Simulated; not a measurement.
## Polarisability and absorbance of two-dimensional HfTeO (model structure)

Aim: how much light one layer of HfTeO (model structure) absorbs, and at which energies. The cell was made here by substitution or stacking, whether or not such a phase is known.

Main program and level: unnamed code; DFT, PBE, plane-wave PAW, default files, scalar-relativistic, independent-particle optical response without local fields.

## (1) The structure

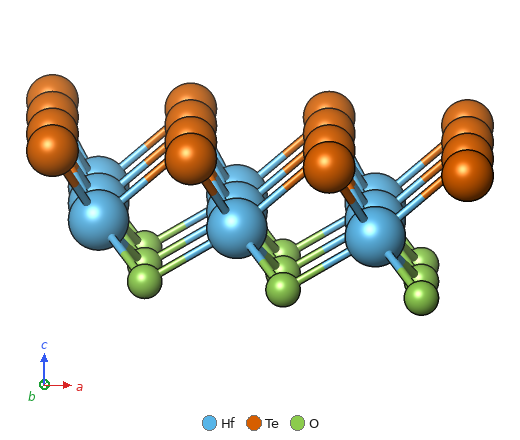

The cell as given, nearly edge on (hafnium blue, tellurium orange, oxygen green). 3×3×1 cells are drawn. Bonds to atoms that aren't drawn are left out. Some periodic images of atoms are drawn too.

The cell holds 3 atoms: 1 Hf, 1 Te and 1 O. Cell: a = 3.495 Å, b = 3.495 Å, c = 29.552 Å, α = 90.0°, β = 90.0°, γ = 120.0°. All S replaced by O in a single layer of HfTeS. Vacuum lies along c. The height across the vacuum is the one that the program set for its solve, not the one typed.

## (2) Relaxation

The structure was built or cut out here, so it is relaxed before any spectrum is computed.

This step: DFT, PBE, plane-wave PAW, default files, scalar-relativistic, relaxation.

Contents of input.yaml:

```yaml
crystal:
  lattice:
    - [3.49499977, 0.0, 0.0]
    - [-1.74749989, 3.02675858, 0.0]
    - [0.0, 0.0, 19.13981469]
  atoms:
    - { symbol: Hf, position: [0.33333333, 0.66666667, 0.48583828] }
    - { symbol: Te, position: [0.0, 0.0, 0.57513553] }
    - { symbol: O, position: [0.66666667, 0.33333333, 0.42486447] }
  periodic: [true, true, false]
kpoints:
  mp_grid: { grid: [7, 7, 1] }
scf:
  occupations: { method: fermi_dirac, width: 0.05 }
hamiltonian:
  xc: pbe
  pseudopotentials: { kind: paw }
output:
  forces: true
  stress: true
relax:
  f_tol: 0.02
  max_steps: 50
  cell: {}
```

On the command line:

```sh
$ dft run input.yaml --threads 4 --pin off --max-ram 8192MiB --backend cpu --events-out ev --progress --plain --runs-dir out
```

Numbers of over 12 decimals in the logs are rounded to 6 here.

The program printed:

```text
Warning: crystal.periodic: the lattice vector that does not repeat stood 0.000° off the slab's normal, 19.140 Å along it as the deck builds it. The run solves the slab on a vector along the normal, 29.552 Å long, with every atom where it was (on the deck's vector they left 16.26 Å outside them, and the widest stretch free of ions among them is 1.71 Å). A fractional position that the run reports is one of the run's ce [...]
crystal.periodic: the lattice vector that does not repeat stood 0.000° off the slab's normal, 19.140 Å along it as the deck builds it. The run solves the slab on a vector along the normal, 29.552 Å long, with every atom where it was (on the deck's vector they left 16.26 Å outside them, and the widest stretch free of ions among them is 1.71 Å). A fractional position that the run reports is one of the run's cell, which [...]
Engine: dft, x86_64-unknown-linux-gnu
Pseudopotentials: kind: paw
Pseudopotential: Hf, paw, valence charge 26, recommended cutoff 420 eV (normal), Hf.paw
Pseudopotential: Te, paw, valence charge 16, recommended cutoff 420 eV (normal), Te.paw
Pseudopotential: O, paw, valence charge 6, recommended cutoff 420 eV (normal), O.paw
Functional definition: PBE
  parameter kappa = 0.804
  parameter beta = 0.066725
  exchange = pbe_x(kappa = kappa, mu = beta*pi^2/3)
  correlation = pbe_c(beta = beta)
Crystal: 3 atoms, lattice volume = 312.620 Å³
Basis set: ecut = 420 eV, 6093 PW (Γ), exchange–correlation on 48×48×400 points (8 copies of the dense FFT grid, shifted against one another)
Bands: 29, of which v1, the nominal top of the filled ones, is band 24 counted from 1 (23 counted from 0)
Symmetry: 6 space group operations
Space group: P3m1 (ITA 156), of the structure as read, at distance tolerance 6.8e-5 Å
k-points: 8 of 49 (time reversal used)
Non-local potential: Hf, projectors of the file, l = 0: 3, l = 1: 2, l = 2: 2, l = 3: 3
Non-local potential: Te, projectors of the file, l = 0: 2, l = 1: 2, l = 2: 2, l = 3: 2
Non-local potential: O, projectors of the file, l = 0: 2, l = 1: 2, l = 2: 1
PAW form: soft (Blöchl's): semilocal exchange-correlation on the pseudo side does not see the compensation charge
PAW one-centre angular grid: Hf, 590 points (default); XC on 64 Gauss nodes
PAW one-centre angular grid: Te, 590 points (default); XC on 64 Gauss nodes
PAW one-centre angular grid: O, 110 points (default); XC on 64 Gauss nodes
Initial density: superposition of atomic densities (neutral atoms: chi_scale 0, normalization atom), corrected by the library's trained network
Initial wavefunctions: pseudopotential atomic-orbital guess
Functional: x = pbe(κ = 0.804, μ = 0.219515), c = pbe(β = 0.066725)
SCF iter   1: F=—  HF=-23270.375709 eV  |F-HF|=—  |Δ(HF+E_count)|=         —  Δρ=4.33e-3  dr2=2.82e-1  ethr=1.77e-3  ⟨swp⟩=13.0  Hψ=1567  notcnv=0
preconditioner: auto → LDOS  [insulator: Δε(μ)=0.351 eV  Ē_g=12.314 eV  σ=0.050 eV  W_gap=0.93  n_scr=18 (ndim 8)  ℏωp=11.5 eV  f_vac=0.789  D(μ)=0.16/eV (n_scr^D=2)  ε∞_Penn≈1.9  β→1.0]
SCF iter   2: F=—  HF=-23270.487391 eV  |F-HF|=—  |Δ(HF+E_count)|=   1.12e-1  Δρ=9.11e-3  dr2=1.37e0  ethr=5.87e-4  ⟨swp⟩=5.2  Hψ=534  notcnv=0  defer=1  recentre
SCF iter   3: F=—  HF=-23270.351570 eV  |F-HF|=—  |Δ(HF+E_count)|=   1.36e-1  Δρ=1.26e-3  dr2=2.68e-2  ethr=5.87e-4  ⟨swp⟩=5.4  Hψ=494  notcnv=0  defer=1
SCF iter   4: F=—  HF=-23270.349636 eV  |F-HF|=—  |Δ(HF+E_count)|=   1.93e-3  Δρ=5.17e-4  dr2=1.08e-3  ethr=5.58e-5  ⟨swp⟩=3.2  Hψ=463  notcnv=0  defer=1
SCF iter   5: F=—  HF=-23270.349699 eV  |F-HF|=—  |Δ(HF+E_count)|=   6.33e-5  Δρ=2.63e-4  dr2=2.25e-4  ethr=2.25e-6  ⟨swp⟩=3.1  Hψ=503  notcnv=0  defer=1
SCF iter   6: F=—  HF=-23270.349777 eV  |F-HF|=—  |Δ(HF+E_count)|=   7.84e-5  Δρ=2.94e-4  dr2=4.17e-4  ethr=4.68e-7  ⟨swp⟩=3.1  Hψ=522  notcnv=0  defer=1
SCF iter   7: F=—  HF=-23270.349696 eV  |F-HF|=—  |Δ(HF+E_count)|=   8.17e-5  Δρ=1.56e-4  dr2=1.05e-4  ethr=4.68e-7  ⟨swp⟩=2.4  Hψ=423  notcnv=0  defer=1
SCF iter   8: F=—  HF=-23270.349674 eV  |F-HF|=—  |Δ(HF+E_count)|=   2.14e-5  Δρ=5.99e-5  dr2=1.61e-5  ethr=2.19e-7  ⟨swp⟩=2.1  Hψ=426  notcnv=0  defer=1
SCF iter   9: F=—  HF=-23270.349658 eV  |F-HF|=—  |Δ(HF+E_count)|=   1.66e-5  Δρ=5.13e-6  dr2=6.90e-8  ethr=2.08e-10  ⟨swp⟩=8.1  Hψ=1590  notcnv=0
SCF iter  10: F=-23270.349658 eV  HF=-23270.349658 eV  |F-HF|=2.15e-8  |Δ(HF+E_count)|=   2.32e-8  Δρ=1.84e-6  dr2=5.89e-9  ethr=1.44e-10  ⟨swp⟩=3.5  Hψ=971  notcnv=0
SCF 1 converged in 10 iterations: F = -23270.349658 eV  dr2 = 5.89e-9
  greatest PAW one-centre occupation: 0.998 electrons in one spin orbital (limit 2), on the Hf atom at site 0 (counted from 0), in its partial waves of l = 0
relax step   1: F+E_penalty+E_count = -23270.34965775 eV  Δ(F+E_penalty+E_count) = +0.000e0 eV  max|allowed force component| = 7.570e0 eV/Å  Δτ_max = 0.0000 Å  P = +5.151 N/m  Ω = 312.620 Å³  fix = [c, alpha, beta]  reactions: c +0.000 N/m  (10 SCF iters, dr2 threshold 1.00e-7 eV, accepted)
Crystal: 3 atoms, lattice volume = 314.576 Å³
Basis set: ecut = 420 eV, 6141 PW (Γ), exchange–correlation on 48×48×400 points (8 copies of the dense FFT grid, shifted against one another)
Initial density: handed on by an earlier stage of this run
Initial wavefunctions: those handed on with the density
iter 1 solved again at ethr=1.87e-3 eV; its pass at ethr=3.10e-3 eV (dr2=8.98e-1 eV) is discarded
SCF iter   1: F=—  HF=-23271.743398 eV  |F-HF|=—  |Δ(HF+E_count)|=         —  Δρ=7.66e-3  dr2=8.98e-1  ethr=1.87e-3  ⟨swp⟩=2.0  Hψ=1588  notcnv=0
preconditioner: auto → LDOS  [insulator: Δε(μ)=0.758 eV  Ē_g=12.530 eV  σ=0.050 eV  W_gap=0.77  n_scr=18 (ndim 8)  ℏωp=11.5 eV  f_vac=0.782  D(μ)=1.30/eV (n_scr^D=8)  ε∞_Penn≈1.8  β→1.0]
SCF iter   2: F=—  HF=-23271.659110 eV  |F-HF|=—  |Δ(HF+E_count)|=   8.43e-2  Δρ=6.59e-3  dr2=3.74e-1  ethr=1.87e-3  ⟨swp⟩=4.6  Hψ=668  notcnv=0
SCF iter   3: F=—  HF=-23271.613734 eV  |F-HF|=—  |Δ(HF+E_count)|=   4.54e-2  Δρ=1.22e-3  dr2=5.53e-2  ethr=7.80e-4  ⟨swp⟩=4.4  Hψ=574  notcnv=0
SCF iter   4: F=—  HF=-23271.612299 eV  |F-HF|=—  |Δ(HF+E_count)|=   1.43e-3  Δρ=8.85e-4  dr2=2.66e-3  ethr=1.15e-4  ⟨swp⟩=3.5  Hψ=382  notcnv=0
SCF iter   5: F=—  HF=-23271.612286 eV  |F-HF|=—  |Δ(HF+E_count)|=   1.28e-5  Δρ=3.22e-4  dr2=3.30e-4  ethr=5.53e-6  ⟨swp⟩=3.1  Hψ=515  notcnv=0
SCF iter   6: F=—  HF=-23271.612486 eV  |F-HF|=—  |Δ(HF+E_count)|=   2.00e-4  Δρ=1.38e-4  dr2=7.10e-5  ethr=6.88e-7  ⟨swp⟩=3.1  Hψ=509  notcnv=0
SCF iter   7: F=—  HF=-23271.612448 eV  |F-HF|=—  |Δ(HF+E_count)|=   3.82e-5  Δρ=3.73e-5  dr2=2.66e-6  ethr=1.48e-7  ⟨swp⟩=2.8  Hψ=482  notcnv=0
[...]
Crystal: 3 atoms, lattice volume = 320.191 Å³
Basis set: ecut = 420 eV, 6225 PW (Γ), exchange–correlation on 48×48×400 points (8 copies of the dense FFT grid, shifted against one another)
iter 1 solved again at ethr=2.65e-4 eV; its pass at ethr=3.10e-3 eV (dr2=1.27e-1 eV) is discarded
SCF iter   1: F=—  HF=-23271.718508 eV  |F-HF|=—  |Δ(HF+E_count)|=         —  Δρ=3.48e-3  dr2=1.27e-1  ethr=2.65e-4  ⟨swp⟩=2.1  Hψ=1655  notcnv=0
preconditioner: auto → LDOS  [insulator: Δε(μ)=0.812 eV  Ē_g=12.586 eV  σ=0.050 eV  W_gap=0.80  n_scr=18 (ndim 8)  ℏωp=11.4 eV  f_vac=0.788  D(μ)=1.48/eV (n_scr^D=8)  ε∞_Penn≈1.8  β→1.0]
SCF iter   2: F=—  HF=-23271.685775 eV  |F-HF|=—  |Δ(HF+E_count)|=   3.27e-2  Δρ=2.54e-3  dr2=1.89e-2  ethr=2.65e-4  ⟨swp⟩=5.0  Hψ=599  notcnv=0  defer=1
SCF iter   3: F=—  HF=-23271.684177 eV  |F-HF|=—  |Δ(HF+E_count)|=   1.60e-3  Δρ=5.81e-4  dr2=2.45e-3  ethr=3.93e-5  ⟨swp⟩=3.2  Hψ=462  notcnv=0
SCF iter   4: F=—  HF=-23271.684169 eV  |F-HF|=—  |Δ(HF+E_count)|=   7.62e-6  Δρ=1.93e-4  dr2=1.60e-4  ethr=5.10e-6  ⟨swp⟩=2.8  Hψ=474  notcnv=0
SCF iter   5: F=—  HF=-23271.684171 eV  |F-HF|=—  |Δ(HF+E_count)|=   1.94e-6  Δρ=6.22e-5  dr2=2.03e-5  ethr=3.33e-7  ⟨swp⟩=3.6  Hψ=570  notcnv=0
SCF iter   6: F=—  HF=-23271.684171 eV  |F-HF|=—  |Δ(HF+E_count)|=   3.42e-7  Δρ=2.42e-5  dr2=4.92e-6  ethr=4.23e-8  ⟨swp⟩=3.0  Hψ=507  notcnv=0
SCF iter   7: F=-23271.684171 eV  HF=-23271.684170 eV  |F-HF|=1.45e-6  |Δ(HF+E_count)|=   1.12e-6  Δρ=7.85e-6  dr2=1.26e-7  ethr=6.25e-10  ⟨swp⟩=6.0  Hψ=1468  notcnv=0
SCF 3 converged in 7 iterations: F = -23271.684171 eV  dr2 = 1.26e-7
relax step   3: F+E_penalty+E_count = -23271.68417108 eV  Δ(F+E_penalty+E_count) = -7.172e-2 eV  max|allowed force component| = 2.000e-1 eV/Å  Δτ_max = 0.1026 Å  P = +0.270 N/m  Ω = 320.191 Å³  energy of the carried Pulay correction = -2.134e-3 eV  fix = [c, alpha, beta]  reactions: c +0.000 N/m  (7 SCF iters, dr2 threshold 3.00e-7 eV, accepted)
[...]
relax step   4: F+E_penalty+E_count = -23271.68605617 eV  Δ(F+E_penalty+E_count) = -1.885e-3 eV  max|allowed force component| = 3.527e-2 eV/Å  Δτ_max = 0.0117 Å  P = +0.127 N/m  Ω = 319.790 Å³  energy of the carried Pulay correction = -2.022e-3 eV  fix = [c, alpha, beta]  reactions: c +0.000 N/m  (5 SCF iters, dr2 threshold 3.00e-7 eV, accepted)
[...]
relax step   5: F+E_penalty+E_count = -23271.68604886 eV  Δ(F+E_penalty+E_count) = +7.311e-6 eV  max|allowed force component| = 5.494e-3 eV/Å  Δτ_max = 0.0015 Å  P = +0.006 N/m  Ω = 320.135 Å³  energy of the carried Pulay correction = -2.118e-3 eV  fix = [c, alpha, beta]  reactions: c +0.000 N/m  (4 SCF iters, dr2 threshold 7.77e-8 eV, accepted)
[...]
relax step   6: F+E_penalty+E_count = -23271.68867109 eV  Δ(F+E_penalty+E_count) = -2.622e-3 eV  max|allowed force component| = 5.619e-3 eV/Å  Δτ_max = 0.0000 Å  P = +0.059 N/m  Ω = 320.135 Å³  fix = [c, alpha, beta]  reactions: c +0.000 N/m  stress off target by 5.85e-2 N/m on what of the cell is left free  SCF on the basis re-selected at this cell (its energy is not comparable with the rows above)  (7 SCF iters)
[...]
relax step   7: F+E_penalty+E_count = -23271.68861009 eV  Δ(F+E_penalty+E_count) = +6.100e-5 eV  max|allowed force component| = 1.807e-3 eV/Å  Δτ_max = 0.0008 Å  P = +0.002 N/m  Ω = 320.408 Å³  energy of the carried Pulay correction = -8.063e-5 eV  fix = [c, alpha, beta]  reactions: c +0.000 N/m  (5 SCF iters, dr2 threshold 5.16e-9 eV, accepted)
iter 1 solved again at ethr=9.54e-7 eV; its pass at ethr=3.10e-3 eV (dr2=4.58e-4 eV) is discarded
SCF iter   1: F=—  HF=-23271.688405 eV  |F-HF|=—  |Δ(HF+E_count)|=         —  Δρ=1.94e-5  dr2=3.20e-8  ethr=9.54e-7  ⟨swp⟩=5.2  Hψ=2318  notcnv=0
eigensolver tolerance schedule: the retry pair's looser diagonalisation over-reported the residual by 14318.47 of it (diagonalisation noise at an unbounded share of the residual, at the tolerance the schedule requests for it); recorded, not acted on — ethr = c·dr2/N_el stays at c = 1.0e-1
preconditioner: auto → LDOS  [insulator: Δε(μ)=0.724 eV  Ē_g=12.513 eV  σ=0.050 eV  W_gap=0.87  n_scr=18 (ndim 8)  ℏωp=11.4 eV  f_vac=0.788  D(μ)=1.49/eV (n_scr^D=8)  ε∞_Penn≈1.8  β→1.0]
SCF iter   2: F=—  HF=-23271.688704 eV  |F-HF|=—  |Δ(HF+E_count)|=   2.99e-4  Δρ=2.91e-6  dr2=3.15e-8  ethr=6.66e-11  ⟨swp⟩=6.9  Hψ=1036  notcnv=0
SCF iter   3: F=—  HF=-23271.688704 eV  |F-HF|=—  |Δ(HF+E_count)|=   1.20e-8  Δρ=8.91e-7  dr2=4.96e-9  ethr=6.56e-11  ⟨swp⟩=2.1  Hψ=436  notcnv=0
SCF iter   4: F=—  HF=-23271.688704 eV  |F-HF|=—  |Δ(HF+E_count)|=   1.01e-7  Δρ=2.71e-7  dr2=2.08e-10  ethr=1.03e-11  ⟨swp⟩=3.1  Hψ=564  notcnv=0
SCF iter   5: F=—  HF=-23271.688704 eV  |F-HF|=—  |Δ(HF+E_count)|=   1.02e-7  Δρ=1.41e-7  dr2=9.34e-11  ethr=1.00e-12  ⟨swp⟩=3.6  Hψ=543  notcnv=0
SCF iter   6: F=-23271.688704 eV  HF=-23271.688704 eV  |F-HF|=1.18e-8  |Δ(HF+E_count)|=   5.17e-9  Δρ=3.48e-8  dr2=4.62e-12  ethr=1.00e-12  ⟨swp⟩=8.8  Hψ=1647  notcnv=0
SCF 8 converged in 6 iterations: F = -23271.688704 eV  dr2 = 4.62e-12
relax step   8: F+E_penalty+E_count = -23271.68870409 eV  Δ(F+E_penalty+E_count) = -9.400e-5 eV  max|allowed force component| = 1.799e-3 eV/Å  Δτ_max = 0.0000 Å  P = +0.002 N/m  Ω = 320.408 Å³  fix = [c, alpha, beta]  reactions: c +0.000 N/m  stress off target by 2.09e-3 N/m on what of the cell is left free  SCF on the basis re-selected at this cell (its energy is not comparable with the rows above)  (6 SCF iters)
basis re-selected at this cell: Δ(F+E_penalty+E_count) = -9.400e-5 eV, ΔP = +0.001 N/m vs the last step (what re-selecting the basis moved, of the pressure what is left beyond the Pulay correction that the steps carried, after the strain that the cell walked since its last selection, with what the two solves' SCF thresholds leave and, on support functions, any second-order correction that the steps lacked; it is no m [...]
SCF converged after 6 iterations
Free energy (F): -23271.688704 eV
Harris-Foulkes:  -23271.688704 eV  (|F-HF|=1.18e-8)
Internal energy: -23271.674077 eV  (E = F + TS)
E sigma→0 (E₀):  -23271.681390 eV
Entropy (-TS):   -0.014627 eV (-4.876 meV/atom)
Fermi energy:    -3.058357 eV
--- Per-component energies (eV) ---
  E_band       = -1159.595469
  E_kinetic    = 776.122139
  E_local      = -123938.467369  (includes V_loc(G=0)·N_el)
  E_nonlocal   = -1506.304945
  E_hartree    = 61481.156257
  E_xc         = -497.641382
  E_vxc        = -463.877587  (∫ρ·V_xc dr)
  E_paw        = -11746.618316  (= ΣΔE_a)
  E_vpaw       = 1010.617603  (= ΣTr[D̂ρ^β])
  E_aug_tail   = 0.002247  (compensation charges beyond the density's cutoff)
  E_ewald      = 52160.077292
  E_smearing   = -0.014627  (= −TS)
  E_closure    = -0.000000  (closes the sum)
  Σ components = -23271.688704   (vs F -23271.688704, Δ=0.00e0)
--- Forces (eV/Å), atoms counted from 1 ---
  atom   1  Hf    -0.00000000     0.00000000    -0.00179824
  atom   2  Te     0.00000000    -0.00000000     0.00013403
  atom   3  O     -0.00000000     0.00000000     0.00166541
  max |Σ_I F_I| component: 1.20e-6 eV/Å
--- 2D stress c σ (N/m, compression-positive) ---
        0.002089      -0.000000      -0.000000
       -0.000000       0.002089      -0.000000
       -0.000000      -0.000000       0.000000
  P = ½ c Tr σ = 0.0021 N/m
--- Relaxed structure (6 steps of the walk, 6 accepted, 2 SCFs on fresh bases) ---
  F+E_penalty+E_count = -23271.68870409 eV   max|allowed force component| = 1.799e-3 eV/Å   (the final SCF, on the basis selected at the relaxed cell)
  cell:  # Å, volume = 320.4079 Å³
    - [3.538266, 2.922487754741554e-9, 0]
    - [-1.769133, 3.064228, 0]
    - [0, 0, 29.552320]
  atoms:
    - { symbol: Hf, position: [0.333333, 0.666667, 0.306454] }
    - { symbol: Te, position: [6.562413849477793e-19, 1.3124827717732155e-18, 0.374589] }
    - { symbol: O, position: [0.666667, 0.333333, 0.281274] }
```

Elapsed: 11 s, on 4 threads of Intel Xeon Platinum 8559C (Emerald Rapids), shared host; peak memory 0.68 GiB; 34 s of CPU time.

With the open boundary the program solves in a cell lengthened to 29.6 Å along the normal; volumes below are of that cell.

The steps of the relaxation:

```tsv
step	energy less that of the first step (eV)	largest force component (eV/Å)	volume (Å³)
1	0.0000	7.5703	312.62
2	-1.2628	1.1295	314.58
3	-1.3345	0.2000	320.19
4	-1.3364	0.0353	319.79
5	-1.3364	0.0055	320.13
6*	-1.3390	0.0056	320.13
7	-1.3390	0.0018	320.41
8*	-1.3390	0.0018	320.41
```

Relaxation steps marked * repeat the geometry before them on a plane-wave basis chosen anew for their cell, so energy and pressure can jump there.

Forces are held to the 6 operations that the run works with; a distortion that breaks them can't arise in this run.

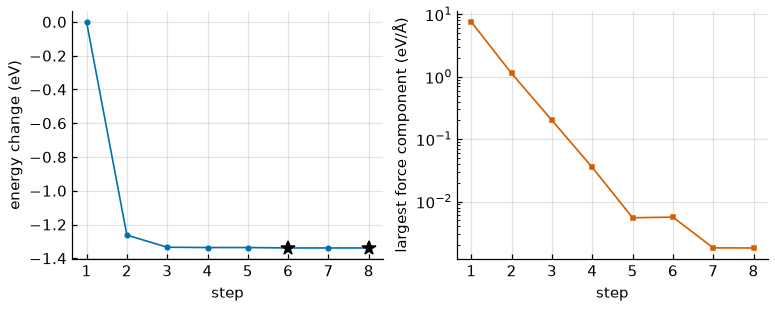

Energy and largest force along the relaxation. Stars mark steps on a basis chosen anew.

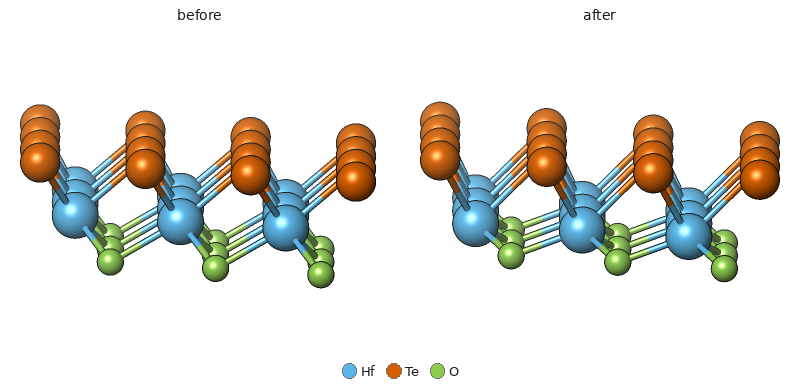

The structure before and after the relaxation, drawn at the same scale. Bonds to atoms that aren't drawn are left out.

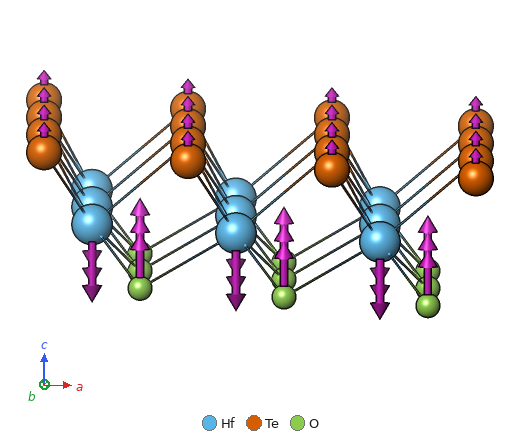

Displacements in the relaxation, exaggerated, measured against the changing cell; the longest in the cell stands for 0.24 Å. Bonds to atoms that aren't drawn are left out. 3×3×1 cells are drawn. Some periodic images of atoms are drawn too.

```tsv
cell as run	before	after	change
a (Å)	3.495	3.538	+1.2 %
b (Å)	3.495	3.538	+1.2 %
```

The atoms that moved most (Å, along periodic axes as changes of fractional coordinates times the final cell, across vacuum about the mean position):

```tsv
atom	dx	dy	dz	length
Hf1	0.000	0.000	-0.242	0.242
O3	0.000	0.000	0.180	0.180
Te2	0.000	0.000	0.062	0.062
```

Final coordinates:

```
Hf Te O
1.0
     3.53827    0.00000    0.00000
    -1.76913    3.06423    0.00000
     0.00000    0.00000   29.55232
Hf Te O
1 1 1
Cartesian
  0.0000 2.0428 9.0564
  0.0000 0.0000 11.0700
  1.7691 1.0214 8.3123
```

The relaxation ends with a largest force component of 0.0018 eV/Å.

[end of part 1 of 2]

[Logs are printed without paths, hosts, clocks, repeated set-up lines and the standing remarks that a program may print on its own settings, such as how far it seeks lower states.]

[Hosts, paths, dates, database ids (printed as entryN), source tags and the programs' standing remarks are cut or masked in the printed files.]
